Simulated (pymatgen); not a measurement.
# Sc₃CoC₄: X-ray powder diffraction

Sc₃CoC₄ is orthorhombic, space group Immm (No. 71). What is shown is a simulation from the crystal structure: X-rays of 1 Å, from 2° to 50°, kinematic theory, B factors of 0.5 to 0.9 Å². Lines under 1 % of the strongest are left out.

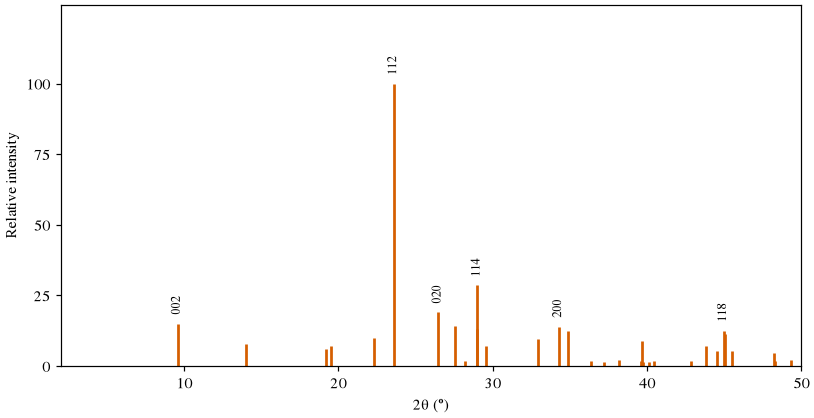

**What d belongs to the highest line, at 2θ = 23.59°?** d = λ / (2 sin θ) = 1.0000 / (2 × sin 11.795°) = 2.446 Å; the planes are (112).

**Where would the line at 28.99° stand with Mo Kα radiation (0.71073 Å)?** The spacing stays at 1.998 Å, so sin θ = 0.71073 / (2 × 1.998) = 0.1779 and 2θ = 20.5°.

The run (pymatgen, X-ray powder pattern, Sc3CoC4) took 1.7 s on 1 thread of Arm Neoverse V1, shared host.
